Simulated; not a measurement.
## ZrSc in space group P-6m2: the states at the Fermi level

Input

```yaml
crystal:
  lattice:
    - [3.28284567, 0.0, 0.0]
    - [-1.64142284, 2.84302775, 0.0]
    - [0.0, 0.0, 5.15500536]
  atoms:
    - { symbol: Zr, position: [0.66666667, 0.33333333, 0.0] }
    - { symbol: Sc, position: [0.0, 0.0, 0.5] }
basis:
  ecutwfc: 420
kpoints:
  mp_grid: { grid: [18, 18, 8] }
hamiltonian:
  xc: pbesol
  pseudopotentials: { kind: paw }
scf:
  occupations: { method: gaussian, width: 0.05 }
output:
  forces: true
  eigenvalues: true
  eigenstates:
    nscf_kmesh: { grid: [30, 30, 16] }
    top_band: c6
    de_dk: true
    localisation: true
  stress: true
checkpoint:
  write: ck
  compress: false
  write_wavefunctions: false
  write_every: 100000
```

Command:

```sh
dft run input.yaml --threads 1 --pin off --max-ram 3072MiB --backend cpu --events-out ev --progress --plain --runs-dir out
```

Method: DFT PBEsol, scalar-relativistic, plane waves, PAW; levels and slopes on a dense k mesh at the converged density. No spin polarisation. The levels come from a k mesh of 30×30×16 points. Unrelaxed database geometry (residual pressure −4 GPa). The cell comes from a database of computed structures, not from a measurement.

Part 1: The sheets

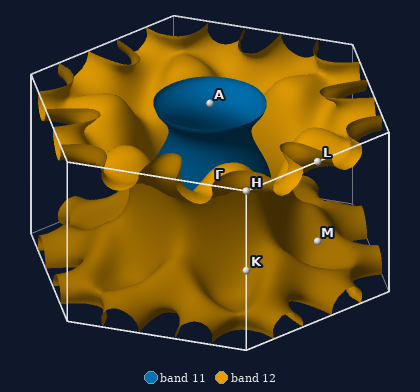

Computed Fermi surface of this crystal. Each colour is one band. The brighter face of a sheet looks towards empty states.

**What does each sheet look like, and where are the electron and hole pockets?**

Two bands cross the Fermi level; this is a three-dimensional metal.

Band 11: one open hole tube parallel to Γ–A.
Band 12: a multiply connected open sheet, with filled and empty regions both running through the repeated zones in all directions (the band is filled at K, H, M and L and empty at Γ and A).

**What does the calculation give for N(E_F) and the Drude plasma frequency?**

The density of states at the Fermi level is 3.8 states/eV per primitive cell. The intraband plasma frequencies along the cartesian axes x, y and z of the cell as given are 3.4, 3.4 and 3.1 eV.

Part 2: Speeds

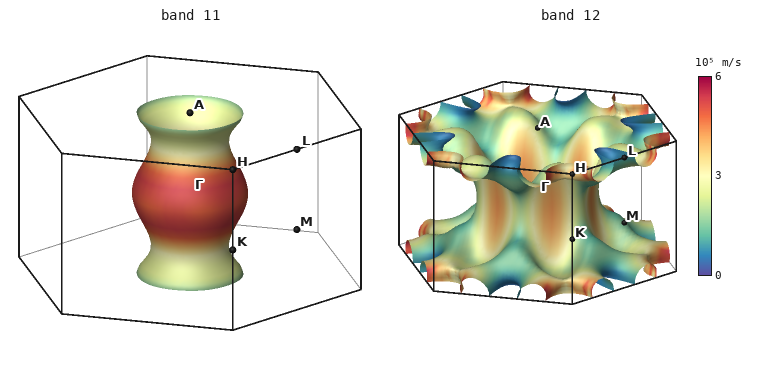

Fermi surface of this crystal, coloured by the Fermi speed.

**How fast are the electrons on each sheet?**

Band 11: 2.0 to 5.3 × 10⁵ m/s over most of the sheet, 3.5 × 10⁵ m/s on average over states. Band 12: 0.63 to 4.3 × 10⁵ m/s over most of the sheet, 1.9 × 10⁵ m/s on average over states.

**Which of these bands adds most to the density of states at the Fermi level?**

Band 12, with 3.3 of 3.8 states/eV per cell.

Part 3: Cuts and bands

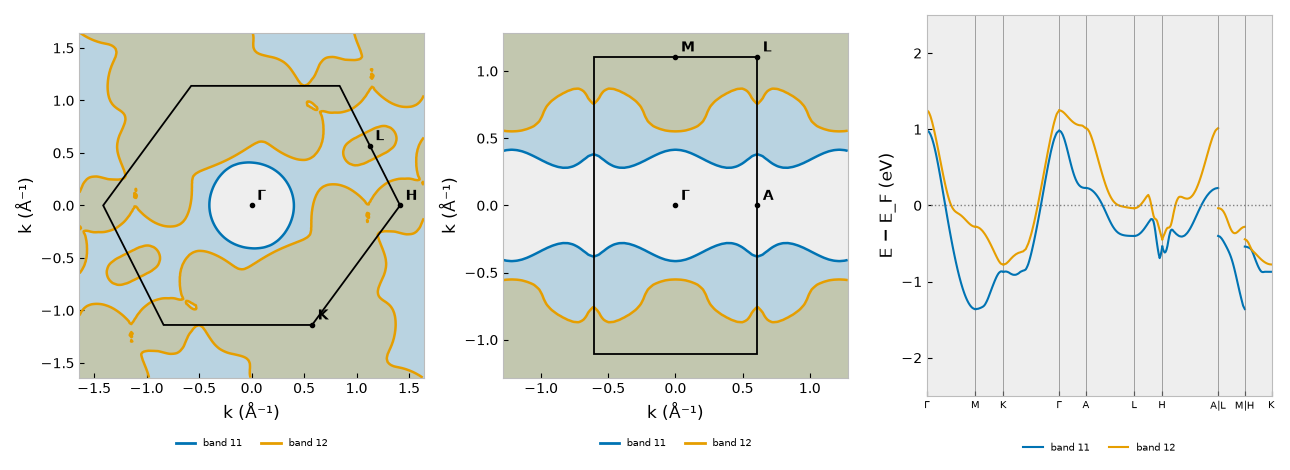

This crystal: cuts through the Fermi surface in the plane through Γ, H and L and the plane through Γ, A and M, filled states shaded, and the bands that cross the Fermi level.

**Give each band's level at the labelled points, in eV from the Fermi level.**

```json
{"band": "band 11", "Γ": "+0.98", "A": "+0.23", "K": "−0.87", "H": "−0.54", "M": "−1.36", "L": "−0.40"}
{"band": "band 12", "Γ": "+1.25", "A": "+1.01", "K": "−0.78", "H": "−0.45", "M": "−0.28", "L": "−0.04"}
```

Negative values are filled states.

Spin-orbit coupling is left out; with Zr it can split, shift or remove sheets. Necks and pockets thinner than about two mesh steps aren't resolved, so separate pockets may in truth be joined.

Cost: 100 s on 1 thread of Arm Neoverse N1, with other jobs on the host, peak memory 0.59 GiB.
